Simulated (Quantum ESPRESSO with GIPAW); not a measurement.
# Parts of the ¹⁷O shielding in Li₂Si₂O₅

Li₂Si₂O₅ (space group Ccc2, No. 37). GIPAW with PBEsol, as programmed for Quantum ESPRESSO, gave the shielding tensors, after atoms and cell had been relaxed. The method adds up four parts: the currents of the core electrons, of the valence electrons as smooth waves, and two corrections for what these waves miss close to the nucleus, one diamagnetic and one paramagnetic.

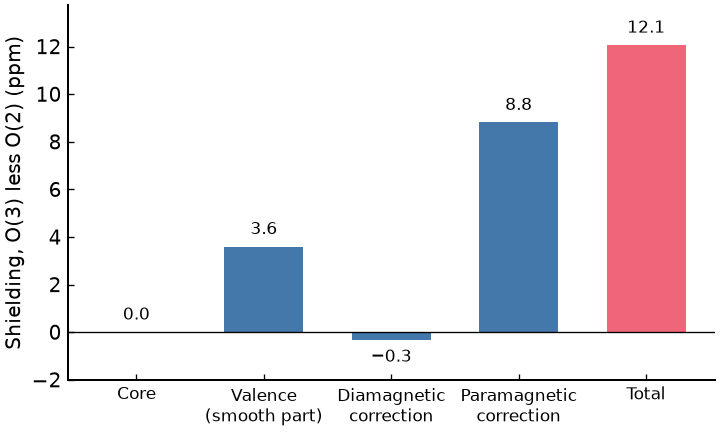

```
site                             neighbours   core  valence  diamagnetic corr. paramagnetic corr. shielding (ppm)
O(2)        the bridge Si–O–Si (angle 129°)  270.5     54.0               18.3              −151.9            190.9
O(1)        the bridge Si–O–Si (angle 160°)  270.5     56.0               18.6              −147.3            197.8
O(3)  one Si and three Li at 1.59 to 1.94 Å  270.5     57.6               17.9              −143.1            203.0
```

O(3) is shielded by 12.1 ppm more than O(2). Most of this, 8.8 ppm, comes from the paramagnetic correction. The core, though it shields strongly, is taken from the free atom and drops out of the difference. The paramagnetic part depends on how easily the field mixes filled with empty states around the atom, which is where neighbours and bonds tell.

Values given without a source come from calculations.

Wall times in the study that this comes from, which may hold more runs than are used here (PBEsol, Li2Si2O5, 18 atoms, k-mesh 3×3×3, cutoff 55 Ry), all on 4 MPI ranks of Arm Neoverse V2, shared host:

| program | run | wall time |
| --- | --- | --- |
| Quantum ESPRESSO's pw.x | SCF | 2.2 min |
| Quantum ESPRESSO's gipaw.x | NMR shieldings | 22 min |

Each time is that of one step. Some steps read the files of earlier runs, which need not all be listed here.

[This study's Quantum ESPRESSO runs used a patched development version (8.0dev).]
